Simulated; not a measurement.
**Single-point calculation of MoTe$_{2}$**

System: MoTe$_{2}$ (P6₃/mmc, 6 atoms in the cell).
Method: DFT, LDA, all-electron LAPW, no spin polarisation.

The structure derives from an entry of the Crystallography Open Database.

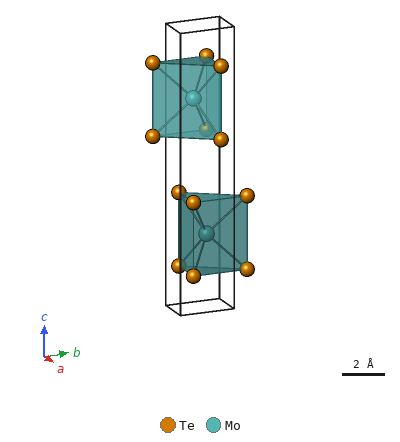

**Figure 1.** The structure (polyhedral view of the cell of the calculation, seen slightly off an axis; polyhedra are completed across the faces of the cell). An atom can appear more than once, as a periodic image.

## The input
```yaml
crystal:
  lattice:
    - [3.47300356875, 0.0, 0.0]
    - [-1.73650178437, 3.00770931797, 0.0]
    - [0.0, 0.0, 13.77545068483]
  atoms:
    - { symbol: Te, position: [0.333333333333, 0.666666666667, 0.619621864319] }
    - { symbol: Te, position: [0.666666666667, 0.333333333333, 0.119621864319] }
    - { symbol: Te, position: [0.333333333333, 0.666666666667, 0.880378135681] }
    - { symbol: Te, position: [0.666666666667, 0.333333333333, 0.380378135681] }
    - { symbol: Mo, position: [0.333333333333, 0.666666666667, 0.25] }
    - { symbol: Mo, position: [0.666666666667, 0.333333333333, 0.75] }
kpoints:
  mp_grid: { grid: [6, 6, 2] }
scf:
  occupations: { method: fixed }
  convergence: { dr2_threshold: 1.0e-11 }
hamiltonian:
  xc: lda
  pseudopotentials: { kind: all_electron, lapw: { basis_error: 0.001 } }
output:
  forces: true
  stress: true
  eigenvalues: true
  eigenstates:
    nscf_kmesh: { grid: [10, 10, 2] }
    de_dk: true
    e_range: [-9, 10.64173581743]
  optics:
    e_range: [0, 20]
    de: 0.2
    sigma: 0.2
    bands: { spectra_wanted_up_to: 20 }
    nscf_kmesh: { grid: [10, 10, 2] }
checkpoint:
  write: ck
  write_wavefunctions: false
```

Hardware: 2 threads of AMD EPYC (Zen 5), 32 GiB of memory available, shared host.

Launch command:
```bash
dft run input.yaml --threads 2 --pin off --max-ram 6144MiB --backend cpu --events-out ev --progress --plain --runs-dir out
```

## The program's output
```
LAPW: plane waves up to 8.358 Å⁻¹, error target 1.0e-3 eV per atom; small_component_spin mean_spin; Mo in spheres of 1.326 Å, 30 of its electrons in bands, Dirac shells []; Te in spheres of 1.366 Å, 24 of its electrons in bands, Dirac shells [] (how accurate: hamiltonian.pseudopotentials.lapw.basis_error, Limitations)
Engine: dft, x86_64-unknown-linux-gnu
Pseudopotentials: kind: all_electron
Pseudopotential: Te, LAPW, valence charge 24, lapw/all_electron/scalar/gaussian/Te, Koelling and Harmon's equation, gaussian nucleus
Pseudopotential: Mo, LAPW, valence charge 30, lapw/all_electron/scalar/gaussian/Mo, Koelling and Harmon's equation, gaussian nucleus
Functional definition: SPW92
  exchange = slater_x
  correlation = pw_c
davidson cushion auto → on  (no smearing: the cushion is to keep the highest requested band from converging to the state above it; pin scf.eigensolver.cushion to override)
Crystal: 6 atoms, lattice volume = 143.895 Å³
Basis set: ecut = 266.17392314874144 eV, 1405 PW (Γ), exchange–correlation at level 2
Bands: 94, of which v1, the nominal top of the filled ones, is band 78 counted from 1 (77 counted from 0)
Symmetry: 24 space group operations
Space group: P63/mmc (ITA 194), of the structure as read, at distance tolerance 5.2e-5 Å
k-points: 14 of 72
Non-local potential: Te, projectors of the file, none
Non-local potential: Mo, projectors of the file, none
Initial density: superposition of atomic densities (chi_scale 0.1, normalization cell, long waves kept (reshape's long-wave potential 0.03 eV rms))
Initial wavefunctions: plane waves of lowest kinetic energy (no species holds an atomic orbital)
Functional: x = slater, c = lda
iter 1 solved again at ethr=1.19e-3 eV; its pass at ethr=1.00e-1 eV (dr2=1.85e0 eV) is discarded
SCF iter   1: F=—  HF=-959059.789640 eV  |F-HF|=—  |Δ(HF+E_count)|=         —  Δρ=3.27e-2  dr2=1.86e0  ethr=1.19e-3  ⟨swp⟩=2.1  Hψ=8434  notcnv=0
preconditioner: auto → Resta (q_TF=auto, 2.765 Å⁻¹)  ε∞=4.7  [insulator: Δε(μ)=0.753 eV  Ē_g=9.629 eV  n_scr=54 (ndim 8)  ℏωp=18.6 eV  f_vac=0.048  ε∞_Penn≈4.7]
SCF iter   2: F=—  HF=-959059.241352 eV  |F-HF|=—  |Δ(HF+E_count)|=   5.48e-1  Δρ=2.47e-2  dr2=4.87e0  ethr=1.19e-3  ⟨swp⟩=2.9  Hψ=4126  notcnv=0
SCF iter   3: F=—  HF=-959058.654967 eV  |F-HF|=—  |Δ(HF+E_count)|=   5.86e-1  Δρ=1.31e-2  dr2=4.34e-1  ethr=1.19e-3  ⟨swp⟩=2.7  Hψ=4001  notcnv=0
iter 4 solved again at ethr=1.84e-5 eV; its pass at ethr=2.78e-4 eV (dr2=2.86e-2 eV) is discarded
SCF iter   4: F=—  HF=-959058.497950 eV  |F-HF|=—  |Δ(HF+E_count)|=   1.57e-1  Δρ=3.72e-3  dr2=2.87e-2  ethr=1.84e-5  ⟨swp⟩=2.0  Hψ=7057  notcnv=0
SCF iter   5: F=—  HF=-959058.493999 eV  |F-HF|=—  |Δ(HF+E_count)|=         —  Δρ=1.77e-3  dr2=1.16e-2  ethr=1.84e-5  ⟨swp⟩=2.8  Hψ=4131  notcnv=0
the basis was enlarged: its passes take 600.0 KiB over the memory plan, 2 of 2 planned eigensolver slots
SCF iter   6: F=—  HF=-959058.492606 eV  |F-HF|=—  |Δ(HF+E_count)|=   1.39e-3  Δρ=3.18e-4  dr2=3.75e-4  ethr=7.43e-6  ⟨swp⟩=2.0  Hψ=4090  notcnv=0
SCF iter   7: F=—  HF=-959058.492607 eV  |F-HF|=—  |Δ(HF+E_count)|=   1.80e-6  Δρ=1.80e-4  dr2=1.82e-4  ethr=2.41e-7  ⟨swp⟩=2.6  Hψ=4102  notcnv=0
SCF iter   8: F=—  HF=-959058.492567 eV  |F-HF|=—  |Δ(HF+E_count)|=   4.06e-5  Δρ=5.88e-5  dr2=6.99e-6  ethr=1.17e-7  ⟨swp⟩=2.3  Hψ=4097  notcnv=0
SCF iter   9: F=—  HF=-959058.492566 eV  |F-HF|=—  |Δ(HF+E_count)|=   8.94e-7  Δρ=1.92e-5  dr2=1.06e-6  ethr=4.48e-9  ⟨swp⟩=2.9  Hψ=4146  notcnv=0
SCF iter  10: F=—  HF=-959058.492566 eV  |F-HF|=—  |Δ(HF+E_count)|=   6.55e-8  Δρ=7.81e-6  dr2=1.97e-7  ethr=6.78e-10  ⟨swp⟩=2.9  Hψ=4132  notcnv=0
SCF iter  11: F=—  HF=-959058.492566 eV  |F-HF|=—  |Δ(HF+E_count)|=   9.08e-9  Δρ=5.87e-6  dr2=1.58e-7  ethr=1.26e-10  ⟨swp⟩=3.0  Hψ=4157  notcnv=0
SCF iter  12: F=—  HF=-959058.492566 eV  |F-HF|=—  |Δ(HF+E_count)|=   1.77e-8  Δρ=3.75e-6  dr2=7.03e-8  ethr=1.01e-10  ⟨swp⟩=2.0  Hψ=4090  notcnv=0
SCF iter  13: F=—  HF=-959058.492566 eV  |F-HF|=—  |Δ(HF+E_count)|=   1.56e-8  Δρ=4.62e-7  dr2=7.00e-10  ethr=4.50e-11  ⟨swp⟩=2.1  Hψ=4091  notcnv=0
SCF iter  14: F=—  HF=-959058.492566 eV  |F-HF|=—  |Δ(HF+E_count)|=  3.49e-10  Δρ=1.09e-7  dr2=3.19e-11  ethr=2.34e-11 (applied; sched 1.00e-12)  ⟨swp⟩=2.0  Hψ=4090  notcnv=0
SCF iter  15: F=-959058.492566 eV  HF=-959058.492566 eV  |F-HF|=6.98e-10  |Δ(HF+E_count)|=   1.05e-9  Δρ=3.07e-8  dr2=2.79e-12  ethr=2.34e-11 (applied; sched 1.00e-12)  ⟨swp⟩=2.0  Hψ=4090  notcnv=0
SCF 1 converged in 15 iterations: F = -959058.492566 eV  dr2 = 2.79e-12
```

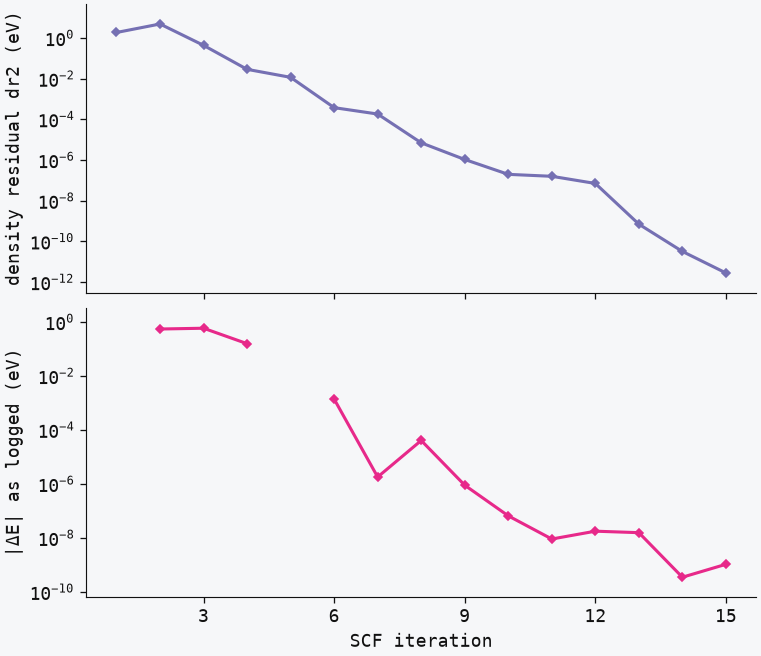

**Figure 2.** Convergence of the self-consistent field: density residual dr2 and size of the energy change against the SCF iteration. The residual comes down, with one marked jump up, by a factor of about 2.5, at step 2.

```
NSCF: frozen V_eff on 28 k-points
NSCF: frozen V_eff on 1 k-points
NSCF: frozen V_eff on 1 k-points
NSCF: frozen V_eff on 28 k-points
SCF converged after 15 iterations
Free energy (F): -959058.492566 eV
Harris-Foulkes:  -959058.492566 eV  (|F-HF|=6.98e-10)
Internal energy: -959058.492566 eV  (E = F + TS)
E sigma→0 (E₀):  -959058.492566 eV
Fermi energy:    15.285628 eV
--- Per-component energies (eV) ---
  E_band       = -12640.328748
  E_kinetic    = 1008228.089989
  E_xc         = -25065.603916
  E_electrostatic = -1942220.978639  (all electrons and nuclei)
  E_smearing   = -0.000000  (= −TS)
  E_closure    = 0.000000  (closes the sum)
  E_atoms      = -959017.191884  (free atoms, spherical and without spin; not in F)
  Σ components = -959058.492566   (vs F -959058.492566, Δ=0.00e0)
  Basis errors (estimates in eV, not in F): energy 3.9e-4 per atom: plane waves 3.4e-4 (1.9e-4 summed), levels above the bands 0.0e0, relativity 6.7e-9, radial functions 4.9e-5, core shells 3.9e-7; eigenvalues (radial functions only) 1.2e-6; not estimated: angular momenta, meshes, grids; target (lapw.basis_error) 1.0e-3; muffin-tin radii Mo 1.326 Å, Te 1.366 Å
--- Forces (eV/Å), atoms counted from 1 ---
  atom   1  Te    -0.00000000     0.00000000    -0.00853255
  atom   2  Te     0.00000000    -0.00000000    -0.00853255
  atom   3  Te    -0.00000000     0.00000000     0.00853255
  atom   4  Te     0.00000000    -0.00000000     0.00853255
  atom   5  Mo    -0.00000000    -0.00000000     0.00000000
  atom   6  Mo     0.00000000     0.00000000    -0.00000000
  max |Σ_I F_I| component: 1.62e-17 eV/Å
--- Stress (GPa, compression-positive) ---
        0.044411      -0.000000      -0.000000
       -0.000000       0.044411      -0.000000
       -0.000000      -0.000000       0.013278
  P = ⅓ Tr σ = 0.0340 GPa (0.340 kbar)
--- Band table (eV; the first three rows and the last of 14) ---
  k-point 0: bands = ["-359.7696", "-359.7696", "-359.7289", "-359.7289", "-359.7289", "-359.7289", "-202.3152", "-202.3152", "-202.3095", "-202.3095", "-202.3095", "-202.3095", "-202.2790", "-202.2790", "-202.2790", "-202.2790", "-143.4178", "-143.4178", "-143.4178", "-143.4178", "-93.6592", "-93.6592", "-93.6592", "-93.6592", "-93.6592", "-93.6592", "-93.6592", "-93.6592", "-93.6012", "-93.6012", "-93.6012", "-93.6011", "-45.3538", "-45.3538", "-21.3076", "-21.3076", "-21.3071", "-21.3071", "-21.2924", "-21.2924", "-21.2920", "-21.2920", "-21.2478", "-21.2478", "-21.2456", "-21.2456", "-21.2370", "-21.2370", "-21.2349", "-21.2349", "-21.2320", "-21.2301", "-21.2221", "-21.2203", "-19.6043", "-19.6042", "-19.4086", "-19.4086", "-19.4086", "-19.4086", "1.9613", "2.3384", "2.8226", "3.4109", "9.1626", "10.6033", "11.9618", "13.4189", "13.4189", "13.4362", "13.4362", "14.0983", "14.2300", "14.2300", "14.2698", "14.2698", "15.0195", "15.2856", "18.2930", "18.2930", "18.4468", "18.4468", "18.5247", "18.5247", "18.8207", "18.8207", "21.1525", "21.6019", "22.5804", "23.0650", "23.8275", "24.3408", "24.3408", "24.8990"]
  k-point 1: bands = ["-359.7696", "-359.7696", "-359.7289", "-359.7289", "-359.7289", "-359.7289", "-202.3152", "-202.3152", "-202.3095", "-202.3095", "-202.3095", "-202.3095", "-202.2790", "-202.2790", "-202.2790", "-202.2790", "-143.4178", "-143.4178", "-143.4178", "-143.4178", "-93.6592", "-93.6592", "-93.6592", "-93.6592", "-93.6592", "-93.6592", "-93.6592", "-93.6592", "-93.6012", "-93.6012", "-93.6011", "-93.6011", "-45.3538", "-45.3538", "-21.3074", "-21.3074", "-21.3074", "-21.3074", "-21.2922", "-21.2922", "-21.2922", "-21.2922", "-21.2468", "-21.2468", "-21.2468", "-21.2468", "-21.2358", "-21.2358", "-21.2358", "-21.2358", "-21.2311", "-21.2311", "-21.2211", "-21.2211", "-19.6043", "-19.6043", "-19.4086", "-19.4086", "-19.4086", "-19.4086", "2.0998", "2.0998", "3.1623", "3.1623", "9.7058", "9.7058", "13.1258", "13.1258", "13.4274", "13.4274", "13.4274", "13.4274", "14.2500", "14.2500", "14.2500", "14.2500", "15.2149", "15.2149", "18.3341", "18.3341", "18.3341", "18.3341", "18.7077", "18.7077", "18.7077", "18.7077", "21.4628", "21.4628", "23.2950", "23.2950", "23.4459", "23.4459", "24.5801", "24.5801"]
  k-point 2: bands = ["-359.7696", "-359.7696", "-359.7289", "-359.7289", "-359.7289", "-359.7289", "-202.3152", "-202.3152", "-202.3095", "-202.3095", "-202.3095", "-202.3095", "-202.2790", "-202.2790", "-202.2790", "-202.2790", "-143.4178", "-143.4178", "-143.4178", "-143.4178", "-93.6593", "-93.6593", "-93.6593", "-93.6593", "-93.6592", "-93.6592", "-93.6592", "-93.6592", "-93.6012", "-93.6012", "-93.6012", "-93.6011", "-45.3510", "-45.3510", "-21.3045", "-21.3039", "-21.3013", "-21.3008", "-21.2987", "-21.2982", "-21.2862", "-21.2859", "-21.2497", "-21.2494", "-21.2480", "-21.2473", "-21.2446", "-21.2427", "-21.2376", "-21.2353", "-21.2286", "-21.2276", "-21.2185", "-21.2169", "-19.5828", "-19.5828", "-19.4503", "-19.4503", "-19.4163", "-19.4162", "2.3658", "2.7355", "3.1223", "3.6668", "9.5996", "11.0033", "11.7645", "12.5696", "12.6575", "13.1412", "13.7333", "13.7486", "13.7795", "13.8166", "14.0427", "14.1827", "14.8167", "15.0510", "17.1367", "17.4206", "17.4300", "17.7010", "17.7394", "18.1310", "18.4367", "18.8216", "21.8129", "22.5280", "23.0101", "23.0346", "23.2418", "23.4840", "23.8574", "25.0991"]
  k-point 13: bands = ["-359.7696", "-359.7696", "-359.7289", "-359.7289", "-359.7289", "-359.7289", "-202.3152", "-202.3152", "-202.3095", "-202.3095", "-202.3095", "-202.3095", "-202.2790", "-202.2790", "-202.2790", "-202.2790", "-143.4178", "-143.4178", "-143.4178", "-143.4178", "-93.6594", "-93.6594", "-93.6594", "-93.6594", "-93.6594", "-93.6594", "-93.6594", "-93.6594", "-93.6012", "-93.6012", "-93.6011", "-93.6011", "-45.3411", "-45.3411", "-21.3192", "-21.3192", "-21.2923", "-21.2923", "-21.2783", "-21.2783", "-21.2778", "-21.2778", "-21.2647", "-21.2647", "-21.2518", "-21.2518", "-21.2426", "-21.2426", "-21.2422", "-21.2422", "-21.2228", "-21.2228", "-21.2060", "-21.2060", "-19.5440", "-19.5440", "-19.5093", "-19.5093", "-19.4933", "-19.4933", "4.6528", "4.6528", "4.8209", "4.8209", "10.3150", "10.3150", "10.4817", "10.4817", "11.1301", "11.1301", "11.5214", "11.5214", "12.5317", "12.5317", "13.2202", "13.2202", "15.0240", "15.0240", "16.3134", "16.3134", "16.8716", "16.8716", "17.7504", "17.7504", "18.9930", "18.9930", "20.3660", "20.3660", "21.2340", "21.2340", "22.7030", "22.7030", "24.2105", "24.2105"]
```

## Results in brief

- outcome: converged
- space group (tolerance 0.01 Å): P6₃/mmc (194)
- electrons in bands (core shells apart): 156
- free energy: −959058.4926 eV
- Fermi energy: 15.286 eV
- gap on the k-point mesh: 0.77 eV
- pressure: 0.03 GPa
- largest force (length of the vector): 0.009 eV/Å
- wall time: 52 s (CPU time 1.7 min)
- peak memory: 1 GiB

Settings chosen away from the usual ones: scf.convergence.dr2_threshold = 1e-11.
